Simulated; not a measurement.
## Electronic structure of CeIn₃ in real space

The calculation's input:

```
crystal:
  lattice:
    - [4.69074, 0.0, 0.0]
    - [0.0, 4.69074, 0.0]
    - [0.0, 0.0, 4.69074]
  atoms:
    - { symbol: Ce, position: [0.0, 0.0, 0.0], spin: 1.0 }
    - { symbol: In, position: [0.5, 0.5, 0.0] }
    - { symbol: In, position: [0.5, 0.0, 0.5] }
    - { symbol: In, position: [0.0, 0.5, 0.5] }
hamiltonian:
  xc: pbesol
  pseudopotentials: { kind: paw }
  dispersion: d4
magnetization:
  spin_polarized: true
kpoints:
  mp_grid: { grid: [6, 6, 6] }
scf:
  occupations: { method: fermi_dirac, width: 0.05 }
output:
  forces: true
  stress: true
  eigenvalues: true
  write_density: true
  write_potential: true
  elf: true
  volumetric_format: npy
relax:
  f_tol: 0.01
  max_steps: 40
  cell: { stress_tol: 0.05 }
```

Run with:

```sh
dft run input.yaml --threads 2 --pin off --max-ram 5632MiB --backend cpu --events-out ev --progress --plain --runs-dir out
```

Below, planes, directions and counts refer to the conventional cell (a = 4.59 Å, b = 4.59 Å, c = 4.59 Å, α = 90.00°, β = 90.00°, γ = 90.00°).

The fields are those of the run's last geometry, not of the input's.

Space group Pm-3m; the SCF solution may not be the lowest one; no Hubbard U on the f states and no spin–orbit coupling; spin-polarised.

These are results of Kohn-Sham DFT of a periodic cell, PBEsol with D4, built-in PAW, not measurements.

Core electrons are frozen (PAW), and the valence fields are smoothed inside the atomic spheres.

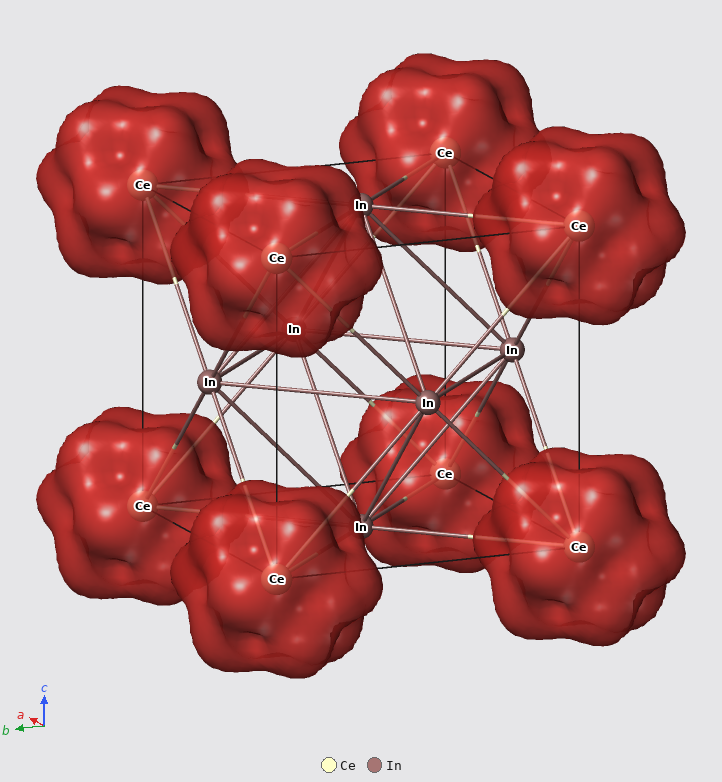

Figure 1. Isosurface of the spin density (up minus down) at +0.005 e/Å³ (red), seen at an oblique angle. Sticks mark near contacts.

Where is the spin, and how is it ordered?

Answer. The spin density sits on Ce: +0.6 μB in one cell of 4 atoms: parallel moments, as they must be, since the calculation's own cell holds one magnetic site. The cell of the calculation (4 atoms) carries 0.7 μB of net spin moment.

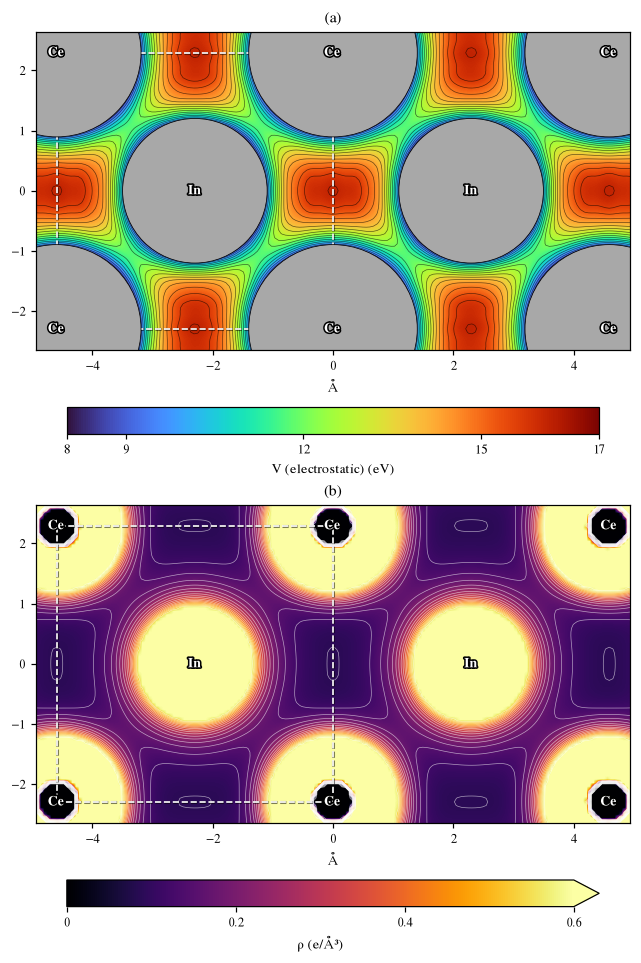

Figure 2. (a) electrostatic potential energy of an electron; (b) valence charge density (pseudo) on the (010) plane of the conventional cell. Grey discs cover the atomic cores in the potential map.

Interpret the plot.

Answer. The section cuts through Ce and In sites.
Ce–In (3.25 Å): ρ is about 0.17 e/Å³ halfway.
Between the atoms the lowest density in this plane is 0.09 e/Å³.
Outside the cores the potential energy rises away from the atoms and is highest about 2.3 Å from the nearest atoms; its zero is arbitrary.

Time and hardware: the PBEsol+D4 cell relaxation behind this (4 atoms in its input) took 36 s (wall time) on 2 threads of Arm Neoverse V1, with a peak memory of 0.48 GiB. The host was shared, so the time is rough. The program was a development build.
